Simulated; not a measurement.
**Preparing Ba2ZrO4 (I4/mmm) as a host crystal**

Before any defect goes in: Ba2ZrO4 (I4/mmm) at rest, and how it screens a charge.

Method: plane-wave PAW DFT, PBEsol; relaxation of the host's cell and atoms; PAW set soft_1, in the first sound run; inputs show where later runs differ.

### 1. The starting structure

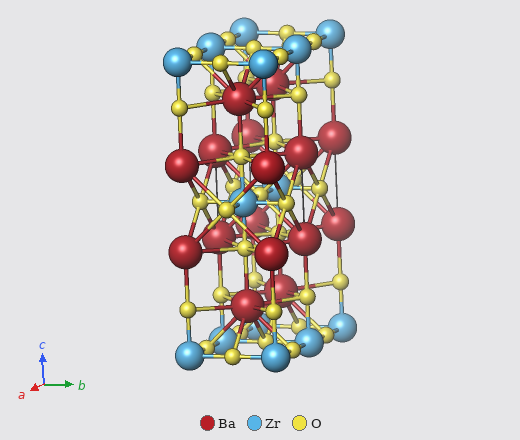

Start, viewed slightly off an axis; barium red, zirconium blue, oxygen yellow. 2×1×1 cells are drawn. This picture shows the conventional cell, with its axes. Some periodic images of atoms are drawn too.

### 2. Host cell relaxation

Cell and atoms are relaxed together, until forces and stress fall under their thresholds.

cell/input.yaml reads:

```yaml
crystal:
  lattice:
    - [-2.1017716, 2.1017716, 6.7783206]
    - [2.1017716, -2.1017716, 6.7783206]
    - [2.1017716, 2.1017716, -6.7783206]
  atoms:
    - { symbol: Ba, position: [0.64716992, 0.64716992, 0.0] }
    - { symbol: Ba, position: [0.35283008, 0.35283008, 0.0] }
    - { symbol: Zr, position: [0.0, 0.0, 0.0] }
    - { symbol: O, position: [0.84361918, 0.84361918, 0.0] }
    - { symbol: O, position: [0.15638082, 0.15638082, 0.0] }
    - { symbol: O, position: [0.5, 0.0, 0.5] }
    - { symbol: O, position: [0.0, 0.5, 0.5] }
basis:
  ecutwfc: 420
  xc_grid: 2
hamiltonian:
  xc: pbesol
  pseudopotentials: { kind: paw, paw: { folder: soft_1 }, xc_functional: pbe }
kpoints:
  mp_grid: { grid: [9, 9, 9] }
scf:
  occupations: { method: fixed }
  max_iter: 100
relax:
  f_tol: 0.005
  max_steps: 60
  cell: {}
output:
  forces: true
  stress: true
checkpoint:
  write: "../cell.run"
  compress: false
  write_wavefunctions: false
  write_every: 100000
```

Run with:

```sh
> dft run input.yaml --threads 4 --pin off --max-ram 15073MiB --backend cpu --events-out ev --progress --plain --runs-dir out
```

Numbers of over 12 decimals in the logs are rounded to 6 here.

Log:

```text
[... repeated set-up lines and file paths are left out, and long positions are rounded to six places ...]
basis.fft_grid_basis auto: the FFT boxes are laid along the combinations [[1, 0, 1], [0, 1, 1], [0, 0, 1]] of the cell's own vectors, 4.204, 4.204 and 7.401 Å long. The dense box has 30×30×50 points. [...]
Engine: dft, x86_64-unknown-linux-gnu
Pseudopotentials: kind: paw
Pseudopotential: Ba, paw, valence charge 10, recommended cutoff 420 eV (normal), soft_1/Ba.paw
Pseudopotential: Zr, paw, valence charge 12, recommended cutoff 420 eV (normal), soft_1/Zr.paw
Pseudopotential: O, paw, valence charge 6, recommended cutoff 420 eV (normal), soft_1/O.paw
Functional definition: PBEsol
  exchange = pbesol_x
  correlation = pbesol_c
Crystal: 7 atoms, lattice volume = 119.771 Å³
Basis set: ecut = 420 eV, 2315 PW (Γ), FFT grids on a1+a3, a2+a3, a3, exchange–correlation on 60×60×100 points (8 copies of the dense FFT grid, shifted against one another)
Bands: 35, of which v1, the nominal top of the filled ones, is band 28 counted from 1 (27 counted from 0)
Symmetry: 16 space group operations
Space group: I4/mmm (ITA 139), of the structure as read, at distance tolerance 4.9e-5 Å
k-points: 75 of 729
Non-local potential: Ba, projectors of the file, l = 0: 3, l = 1: 2, l = 2: 2, l = 3: 2
Non-local potential: Zr, projectors of the file, l = 0: 3, l = 1: 2, l = 2: 2, l = 3: 1
Non-local potential: O, projectors of the file, l = 0: 2, l = 1: 2, l = 2: 1
PAW form: soft (Blöchl's): semilocal exchange-correlation on the pseudo side does not see the compensation charge
PAW frozen core: Ba, regenerated for the run's functional, and the local potential with it (the file was generated under x = pbe(κ = 0.804, μ = 0.219515), c = pbe(β = 0.066725))
PAW frozen core: Zr, regenerated for the run's functional, and the local potential with it (the file was generated under x = pbe(κ = 0.804, μ = 0.219515), c = pbe(β = 0.066725))
PAW frozen core: O, regenerated for the run's functional, and the local potential with it (the file was generated under x = pbe(κ = 0.804, μ = 0.219515), c = pbe(β = 0.066725))
PAW one-centre angular grid: Ba, 194 points (default); XC on 64 Gauss nodes
PAW one-centre angular grid: Zr, 590 points (default); XC on 64 Gauss nodes
PAW one-centre angular grid: O, 110 points (default); XC on 64 Gauss nodes
Initial density: superposition of atomic densities (chi_scale 0.1, normalization cell, long waves kept (reshape's long-wave potential 0.14 eV rms))
Initial wavefunctions: pseudopotential atomic-orbital guess
Functional: x = pbesol(κ = 0.804, μ = 0.123457), c = pbesol(β = 0.046)
SCF iter   1: F=—  HF=-18110.695517 eV  |F-HF|=—  |Δ(HF+E_count)|=         —  Δρ=7.45e-2  dr2=5.97e0  ethr=3.10e-3  ⟨swp⟩=4.5  Hψ=10394  notcnv=0  defer=315
preconditioner: auto → Resta (q_TF=auto, 2.404 Å⁻¹)  ε∞=4.7  [insulator: Δε(μ)=1.962 eV  Ē_g=11.715 eV  n_scr=32 (ndim 8)  ℏωp=22.5 eV  f_vac=0.000  ε∞_Penn≈4.7]
SCF iter   2: F=—  HF=-18109.683172 eV  |F-HF|=—  |Δ(HF+E_count)|=    1.01e0  Δρ=2.89e-2  dr2=1.26e0  ethr=3.10e-3  ⟨swp⟩=3.0  Hψ=5399  notcnv=0  defer=341
SCF iter   3: F=—  HF=-18109.544924 eV  |F-HF|=—  |Δ(HF+E_count)|=   1.38e-1  Δρ=1.43e-2  dr2=2.98e-1  ethr=2.26e-3  ⟨swp⟩=2.1  Hψ=3540  notcnv=0  defer=267
automatic band count: iteration 3 solves 34 bands in place of 35: the levels show a gap, and the empty bands left out lie too high to hold charge; the band table lists the bands solved (type scf.n_extra_bands for more)
SCF iter   4: F=—  HF=-18109.542443 eV  |F-HF|=—  |Δ(HF+E_count)|=   2.48e-3  Δρ=5.88e-3  dr2=4.93e-2  ethr=5.32e-4  ⟨swp⟩=2.8  Hψ=4654  notcnv=0  defer=295
SCF iter   5: F=—  HF=-18109.544415 eV  |F-HF|=—  |Δ(HF+E_count)|=   1.97e-3  Δρ=3.04e-3  dr2=9.60e-3  ethr=8.81e-5  ⟨swp⟩=2.6  Hψ=4152  notcnv=0  defer=298
SCF iter   6: F=—  HF=-18109.545577 eV  |F-HF|=—  |Δ(HF+E_count)|=   1.16e-3  Δρ=5.92e-4  dr2=5.35e-4  ethr=1.71e-5  ⟨swp⟩=2.0  Hψ=4029  notcnv=0  defer=298
SCF iter   7: F=—  HF=-18109.546263 eV  |F-HF|=—  |Δ(HF+E_count)|=   6.87e-4  Δρ=1.17e-4  dr2=2.58e-5  ethr=9.55e-7  ⟨swp⟩=2.0  Hψ=3924  notcnv=0  defer=221
automatic band count: iteration 7 solves 33 bands in place of 34: the levels show a gap, and the empty bands left out lie too high to hold charge; the band table lists the bands solved (type scf.n_extra_bands for more)
SCF iter   8: F=—  HF=-18109.546255 eV  |F-HF|=—  |Δ(HF+E_count)|=   8.04e-6  Δρ=2.08e-5  dr2=6.90e-7  ethr=4.60e-8  ⟨swp⟩=2.0  Hψ=3969  notcnv=0  defer=156
SCF iter   9: F=-18109.546256 eV  HF=-18109.546256 eV  |F-HF|=5.25e-9  |Δ(HF+E_count)|=   7.35e-7  Δρ=4.12e-6  dr2=2.04e-8  ethr=1.79e-10  ⟨swp⟩=4.9  Hψ=9481  notcnv=0
SCF 1 converged in 9 iterations: F = -18109.546256 eV  dr2 = 2.04e-8
  greatest PAW one-centre occupation: 0.996 electrons in one spin orbital (limit 2), on the Zr atom at site 2 (counted from 0), in its partial waves of l = 0
relax step   1: F+E_penalty+E_count = -18109.54625608 eV  Δ(F+E_penalty+E_count) = +0.000e0 eV  max|allowed force component| = 8.106e-2 eV/Å  Δτ_max = 0.0000 Å  P = -3.442 GPa  Ω = 119.771 Å³  (9 SCF iters, dr2 threshold 1.00e-7 eV, accepted)
[... the SCF cycles and remarks between the steps are left out from here to the last step ...]
relax step   2: F+E_penalty+E_count = -18109.30362324 eV  Δ(F+E_penalty+E_count) = +2.426e-1 eV  max|allowed force component| = 1.553e0 eV/Å  Δτ_max = 0.1167 Å  P = +6.105 GPa  Ω = 110.820 Å³  energy of the carried Pulay correction = +1.621e-2 eV  (8 SCF iters, dr2 threshold 7.00e-7 eV, rejected (line search))
relax step   3: F+E_penalty+E_count = -18109.59417030 eV  Δ(F+E_penalty+E_count) = -4.791e-2 eV  max|allowed force component| = 9.162e-2 eV/Å  Δτ_max = 0.0183 Å  P = -0.549 GPa  Ω = 116.685 Å³  energy of the carried Pulay correction = +5.450e-3 eV  (11 SCF iters, accepted)
relax step   4: F+E_penalty+E_count = -18109.59722714 eV  Δ(F+E_penalty+E_count) = -3.057e-3 eV  max|allowed force component| = 4.916e-2 eV/Å  Δτ_max = 0.0050 Å  P = +0.113 GPa  Ω = 116.031 Å³  energy of the carried Pulay correction = +6.621e-3 eV  (5 SCF iters, dr2 threshold 7.00e-7 eV, accepted)
relax step   5: F+E_penalty+E_count = -18109.59751509 eV  Δ(F+E_penalty+E_count) = -2.880e-4 eV  max|allowed force component| = 3.584e-2 eV/Å  Δτ_max = 0.0060 Å  P = -0.040 GPa  Ω = 116.054 Å³  energy of the carried Pulay correction = +6.581e-3 eV  (6 SCF iters, dr2 threshold 1.51e-7 eV, accepted)
relax step   6: F+E_penalty+E_count = -18109.59760789 eV  Δ(F+E_penalty+E_count) = -9.280e-5 eV  max|allowed force component| = 5.638e-3 eV/Å  Δτ_max = 0.0014 Å  P = -0.013 GPa  Ω = 116.060 Å³  energy of the carried Pulay correction = +6.571e-3 eV  (6 SCF iters, dr2 threshold 1.02e-7 eV, accepted)
relax step   7: F+E_penalty+E_count = -18109.59764639 eV  Δ(F+E_penalty+E_count) = -3.849e-5 eV  max|allowed force component| = 3.615e-3 eV/Å  Δτ_max = 0.0003 Å  P = -0.009 GPa  Ω = 116.055 Å³  energy of the carried Pulay correction = +6.578e-3 eV  (5 SCF iters, dr2 threshold 1.91e-8 eV, accepted)
relax step   8: F+E_penalty+E_count = -18109.59204014 eV  Δ(F+E_penalty+E_count) = +5.606e-3 eV  max|allowed force component| = 5.163e-3 eV/Å  Δτ_max = 0.0000 Å  P = -0.091 GPa  Ω = 116.055 Å³  stress off target by 9.64e-2 GPa  SCF on the basis re-selected at this cell (its energy is not comparable with the rows above)  (6 SCF iters)
relax step   9: F+E_penalty+E_count = -18109.59223208 eV  Δ(F+E_penalty+E_count) = -1.919e-4 eV  max|allowed force component| = 2.800e-4 eV/Å  Δτ_max = 0.0006 Å  P = -0.001 GPa  Ω = 115.966 Å³  energy of the carried Pulay correction = +1.628e-4 eV  (5 SCF iters, dr2 threshold 2.32e-8 eV, accepted)
iter 1 solved again at ethr=6.51e-8 eV; its pass at ethr=3.10e-3 eV (dr2=3.64e-5 eV) is discarded
SCF iter   1: F=—  HF=-18109.592124 eV  |F-HF|=—  |Δ(HF+E_count)|=         —  Δρ=5.40e-6  dr2=1.34e-8  ethr=6.51e-8  ⟨swp⟩=3.0  Hψ=17767  notcnv=0  defer=365
SCF iter   2: F=—  HF=-18109.592100 eV  |F-HF|=—  |Δ(HF+E_count)|=   2.34e-5  Δρ=2.37e-6  dr2=2.72e-9  ethr=2.39e-11  ⟨swp⟩=3.0  Hψ=5184  notcnv=0  defer=303
SCF iter   3: F=—  HF=-18109.592100 eV  |F-HF|=—  |Δ(HF+E_count)|=  4.91e-10  Δρ=1.37e-6  dr2=5.65e-10  ethr=4.85e-12  ⟨swp⟩=2.0  Hψ=3624  notcnv=0  defer=303
SCF iter   4: F=—  HF=-18109.592100 eV  |F-HF|=—  |Δ(HF+E_count)|=  6.73e-10  Δρ=5.32e-7  dr2=2.41e-10  ethr=1.01e-12  ⟨swp⟩=2.0  Hψ=3988  notcnv=0  defer=303
SCF iter   5: F=-18109.592100 eV  HF=-18109.592100 eV  |F-HF|=3.64e-12  |Δ(HF+E_count)|=  2.55e-11  Δρ=1.68e-7  dr2=1.93e-11  ethr=1.00e-12  ⟨swp⟩=3.0  Hψ=9046  notcnv=0
SCF 10 converged in 5 iterations: F = -18109.592100 eV  dr2 = 1.93e-11
relax step  10: F+E_penalty+E_count = -18109.59210030 eV  Δ(F+E_penalty+E_count) = +1.318e-4 eV  max|allowed force component| = 2.748e-4 eV/Å  Δτ_max = 0.0000 Å  P = -0.003 GPa  Ω = 115.966 Å³  stress off target by 2.66e-3 GPa  SCF on the basis re-selected at this cell (its energy is not comparable with the rows above)  (5 SCF iters)
basis re-selected at this cell: Δ(F+E_penalty+E_count) = +1.318e-4 eV, ΔP = -0.001 GPa vs the last step (what re-selecting the basis moved, of the pressure what is left beyond the Pulay correction that the steps carried, after the strain that the cell walked [...]
SCF converged after 5 iterations
Free energy (F): -18109.592100 eV
Harris-Foulkes:  -18109.592100 eV  (|F-HF|=3.64e-12)
Internal energy: -18109.592100 eV  (E = F + TS)
E sigma→0 (E₀):  -18109.592100 eV
Fermi energy:    9.138770 eV
--- Per-component energies (eV) ---
  E_band       = -120.367406
  E_kinetic    = 1312.332030
  E_local      = -2926.131450  (includes V_loc(G=0)·N_el)
  E_nonlocal   = 472.888721
  E_hartree    = 1090.422383
  E_xc         = -834.878371
  E_vxc        = -808.635546  (∫ρ·V_xc dr)
  E_paw        = -13756.195624  (= ΣΔE_a)
  E_vpaw       = -351.668935  (= ΣTr[D̂ρ^β])
  E_aug_tail   = 0.003040  (compensation charges beyond the density's cutoff)
  E_ewald      = -3468.642577
  E_core_change = 0.609748  (= ΣΔE_core)
  E_smearing   = -0.000000  (= −TS)
  E_closure    = 0.000000  (closes the sum)
  Σ components = -18109.592100   (vs F -18109.592100, Δ=0.00e0)
--- Forces (eV/Å), atoms counted from 1 ---
  atom   1  Ba     0.00000000    -0.00000000    -0.00000142
  atom   2  Ba     0.00000000     0.00000000     0.00000142
  atom   3  Zr     0.00000000     0.00000000    -0.00000000
  atom   4  O     -0.00000000    -0.00000000    -0.00027481
  atom   5  O     -0.00000000     0.00000000     0.00027481
  atom   6  O      0.00000000     0.00000000     0.00000000
  atom   7  O      0.00000000     0.00000000     0.00000000
  max |Σ_I F_I| component: 1.95e-18 eV/Å
--- Stress (GPa, compression-positive) ---
       -0.002661       0.000000       0.000000
        0.000000      -0.002661       0.000000
        0.000000      -0.000000      -0.002570
  P = ⅓ Tr σ = -0.0026 GPa (-0.026 kbar)
--- Relaxed structure (8 steps of the walk, 7 accepted, 2 SCFs on fresh bases) ---
  F+E_penalty+E_count = -18109.59210030 eV   max|allowed force component| = 2.748e-4 eV/Å   (the final SCF, on the basis selected at the relaxed cell)
  cell:  # Å, volume = 115.9657 Å³
    - [-2.086030, 2.086030, 6.662369]
    - [2.086030, -2.086030, 6.662369]
    - [2.086030, 2.086030, -6.662369]
  atoms:
    - { symbol: Ba, position: [0.647074, 0.647074, 0] }
    - { symbol: Ba, position: [0.352926, 0.352926, 0] }
    - { symbol: Zr, position: [0, 0, 0] }
    - { symbol: O, position: [0.841709, 0.841709, 0] }
    - { symbol: O, position: [0.158291, 0.158291, 0] }
    - { symbol: O, position: [0.5, 0, 0.5] }
    - { symbol: O, position: [0, 0.5, 0.5] }
```

Run time: 20 s. Hardware: 4 threads of AMD EPYC 9R14 (Zen 4), shared host; peak memory 0.69 GiB; 76 s of CPU time.

Relaxation path:

| step | energy less that of the first step (eV) | largest force component (eV/Å) | pressure (GPa) | volume (Å³) |
| --- | --- | --- | --- | --- |
| 1 | 0.0000 | 0.0811 | -3.44 | 119.77 |
| 2 | 0.2426 | 1.5529 | 6.11 | 110.82 |
| 3 | -0.0479 | 0.0916 | -0.55 | 116.68 |
| 4 | -0.0510 | 0.0492 | 0.11 | 116.03 |
| 5 | -0.0513 | 0.0358 | -0.04 | 116.05 |
| 6 | -0.0514 | 0.0056 | -0.01 | 116.06 |
| 7 | -0.0514 | 0.0036 | -0.01 | 116.06 |
| 8 | -0.0458 | 0.0052 | -0.09 | 116.06 |
| 9 | -0.0460 | 0.0003 | 0.00 | 115.97 |
| 10* | -0.0458 | 0.0003 | 0.00 | 115.97 |

Relaxation steps marked * repeat the geometry before them on a plane-wave basis chosen anew for their cell, so energy and pressure can jump there. The log counts 2 steps on a newly chosen plane-wave basis, not all of them marked here; energy and pressure can jump at such steps. Relaxation step 2 was tried and not accepted.

The run keeps the 16 symmetry operations that it works with, so distortions that break them were not tested.

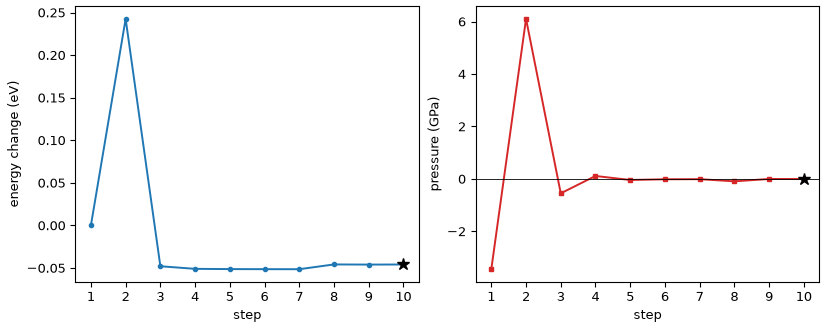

Energy and pressure along the relaxation. Stars mark steps on a basis chosen anew.

| conventional cell, symmetrised | before | after | change |
| --- | --- | --- | --- |
| a (Å) | 4.204 | 4.172 | -0.7 % |
| b (Å) | 4.204 | 4.172 | -0.7 % |
| c (Å) | 13.557 | 13.325 | -1.7 % |
| volume (Å³/atom) | 17.11 | 16.57 | -3.2 % |

The atoms that moved most (Å, as changes of fractional coordinates times the final cell):

| atom | dx | dy | dz | length |
| --- | --- | --- | --- | --- |
| O4 | 0.000 | 0.000 | -0.025 | 0.025 |
| O5 | 0.000 | 0.000 | 0.025 | 0.025 |

This step gave:

```yaml
pressure: -0.002631 GPa
```

The relaxation ends with a largest force component of 2.8e-4 eV/Å and a pressure of 0.00 GPa.

### 3. Dielectric tensors of the host

The response to a uniform electric field gives the electronic dielectric tensor.

This step: plane-wave PAW DFPT, PBEsol; dielectric tensors, Born charges and zone-centre modes of the host; PAW set soft_1.

eps/input.yaml reads:

```yaml
crystal:
  lattice:
    - [-2.0860296917, 2.0860296917, 6.6623689757]
    - [2.0860296917, -2.0860296917, 6.6623689757]
    - [2.0860296917, 2.0860296917, -6.6623689757]
  atoms:
    - { symbol: Ba, position: [0.6470739644, 0.6470739644, 0.0] }
    - { symbol: Ba, position: [0.3529260356, 0.3529260356, 0.0] }
    - { symbol: Zr, position: [0.0, 0.0, 0.0] }
    - { symbol: O, position: [0.8417086985, 0.8417086985, 0.0] }
    - { symbol: O, position: [0.1582913015, 0.1582913015, 0.0] }
    - { symbol: O, position: [0.5, 0.0, 0.5] }
    - { symbol: O, position: [0.0, 0.5, 0.5] }
basis:
  ecutwfc: 420
hamiltonian:
  xc: pbesol
  pseudopotentials: { kind: paw, paw: { folder: soft_1 }, xc_functional: pbe }
kpoints:
  mp_grid: { grid: [8, 8, 8] }
scf:
  occupations: { method: fixed }
  max_iter: 100
phonons:
  method: dfpt
  dielectric: true
  rigid_motions: translations
```

Log:

```text
[...]
Crystal: 7 atoms, lattice volume = 115.966 Å³
Basis set: ecut = 420 eV, 2243 PW (Γ), exchange–correlation on 100×100×100 points (8 copies of the dense FFT grid, shifted against one another)
Bands: 35, of which v1, the nominal top of the filled ones, is band 28 counted from 1 (27 counted from 0)
Symmetry: 16 space group operations
k-points: 260 of 512 (irreducible under 1 space group operation, time reversal used)
[...]
SCF iter   1: F=—  HF=-18110.635606 eV  |F-HF|=—  |Δ(HF+E_count)|=         —  Δρ=7.25e-2  dr2=5.42e0  ethr=3.10e-3  ⟨swp⟩=4.6  Hψ=36113  notcnv=0  defer=1125
[...]
SCF iter  12: F=-18109.592115 eV  HF=-18109.592115 eV  |F-HF|=1.46e-11  |Δ(HF+E_count)|=  1.46e-11  Δρ=8.15e-8  dr2=8.15e-12  ethr=1.00e-12  ⟨swp⟩=6.0  Hψ=39332  notcnv=0
SCF 1 converged in 12 iterations: F = -18109.592115 eV  dr2 = 8.15e-12
[...]
NSCF: frozen V_eff on 3 k-points
DFPT response loops at Γ: preconditioner auto → Resta (q_TF=auto, 2.417 Å⁻¹)  ε∞=4.5 (no band partly filled); β = 1.00, the filter's whole step (`scf.mixing.beta` (0.50) is not read by the response loops at its default; [...]
SCF converged after 12 iterations
Free energy (F): -18109.592115 eV
[...]
Internal energy: -18109.592115 eV  (E = F + TS)
E sigma→0 (E₀):  -18109.592115 eV
Fermi energy:    9.147271 eV
[...]
--- Band table (eV; the first three rows and the last of 260) ---
[...]
[... further k-points left out ...]
--- Phonons (Γ-DFPT): 9 representative perturbations + reference, on 260 of 512 k-points (Σ response iterations 34) ---
  k mesh reduced under 1 symmetry operation, with k and −k counted as one. Each operation leaves every solved perturbation unchanged. A smaller set is not considered because the run solves the response to a homogeneous field
  ASR residual: 7.427e-5 → 0.000e0 eV/Å²; symmetrization residual: 1.860e-6 eV/Å²
  ASR residual per site (eV/Å²): 3.34e-5 3.34e-5 7.43e-5 3.95e-5 3.95e-5 2.51e-5 2.51e-5
  Γ frequencies (cm⁻¹): 0.00 0.00 0.00 78.47 78.47 86.77 86.77 150.33 152.95 162.73 162.73 204.52 204.52 207.94 207.94 240.47 310.39 421.76 515.89 515.89 530.27
  ε∞ (high-frequency dielectric tensor):
        4.510780     0.000000     0.000000
        0.000000     4.510780     0.000000
        0.000000     0.000000     4.666817
  ε⁰ (static dielectric tensor: ions relaxed, cell fixed):
       57.833163    -0.000000     0.000000
       -0.000000    57.833163     0.000000
        0.000000     0.000000    21.311613
  ε⁰ − ε∞ (ionic part):
       53.322383    -0.000000     0.000000
       -0.000000    53.322383     0.000000
        0.000000     0.000000    16.644796
  softest optical mode at Γ: 78.47 cm⁻¹; the repairs (sum rule, projections) moved no ω² at Γ by more than (1.16 cm⁻¹)²
  Born effective charges Z* (e; rows j = field, columns β = displacement):
    site 0:
         2.53411    0.00000    0.00000
         0.00000    2.53411    0.00000
         0.00000   -0.00000    3.03945
    site 1:
         2.53411    0.00000   -0.00000
         0.00000    2.53411   -0.00000
        -0.00000   -0.00000    3.03945
    site 2:
         5.91596    0.00000   -0.00000
         0.00000    5.91596    0.00000
        -0.00000    0.00000    5.19673
    site 3:
        -2.12192    0.00000   -0.00000
         0.00000   -2.12192   -0.00000
         0.00000   -0.00000   -3.84397
    site 4:
        -2.12192    0.00000    0.00000
         0.00000   -2.12192    0.00000
        -0.00000   -0.00000   -3.84397
    site 5:
        -2.07698    0.00000   -0.00000
         0.00000   -4.66335   -0.00000
         0.00000   -0.00000   -1.79384
    site 6:
        -4.66335    0.00000    0.00000
         0.00000   -2.07698   -0.00000
         0.00000   -0.00000   -1.79384
  Z* charge neutrality: 1.096e-5 e pre-enforcement
  k-mesh period / interband length: 33.4 Å / 1.54 Å = 21.72 at k = (0.0000, 0.0000, 0.0000), direct gap 3.141 eV — 14 or more, which is no proof of convergence
  optical modes at Γ without the LO–TO term, one row a degenerate level:
      ω (cm⁻¹)  modes    IR ((D/Å)²/amu)
         78.47      2             0.0000
         86.77      2            34.1065
        150.33      1             0.0000
        152.95      1            10.0901
        162.73      2             1.8765
        204.52      2             0.0000
        207.94      2            44.9249
        240.47      1             0.0000
        310.39      1            38.4308
        421.76      1            13.3082
[...]
optical modes at Γ + LO–TO along q̂ = [1.0000, 0.0000, 0.0000]:
      ω (cm⁻¹)  modes    IR ((D/Å)²/amu)
[...]
optical modes at Γ + LO–TO along q̂ = [0.0000, 1.0000, 0.0000]:
      ω (cm⁻¹)  modes    IR ((D/Å)²/amu)
[...]
optical modes at Γ + LO–TO along q̂ = [0.0000, 0.0000, 1.0000]:
      ω (cm⁻¹)  modes    IR ((D/Å)²/amu)
         78.47      2             0.0000
         86.77      2            34.1065
        150.33      1             0.0000
        162.73      2             1.8765
        184.09      1             0.6305
        204.52      2             0.0000
        207.94      2            44.9249
        240.47      1             0.0000
        389.91      1             1.9560
        515.89      2            42.2410
        530.27      1             0.0000
        596.13      1            59.2427
```

Run time: 6.2 min. Hardware: 4 threads; peak memory 4.6 GiB.

Electronic dielectric tensor:

```
4.51 0.00 0.00
0.00 4.51 0.00
0.00 0.00 4.67
```

Static dielectric tensor:

```
57.83  0.00  0.00
 0.00 57.83  0.00
 0.00  0.00 21.31
```

The principal values of the electronic dielectric tensor are 4.51, 4.51 and 4.67. The principal values of the static dielectric tensor are 21.31, 57.83 and 57.83.

[end of part 1 of 3]

[Logs are printed without paths, hosts, clocks, repeated set-up lines and the standing remarks that a program may print on its own settings, such as how far it seeks lower states.]

[Hosts, paths, dates, database ids (printed as entryN), source tags and the programs' standing remarks are cut or masked in the printed files.]

[Runs of the host that timed out are not shown.]

[For some hosts the program warned that the k-mesh of the response run may be too coarse for force constants and the static dielectric constant; such warnings are not always shown.]
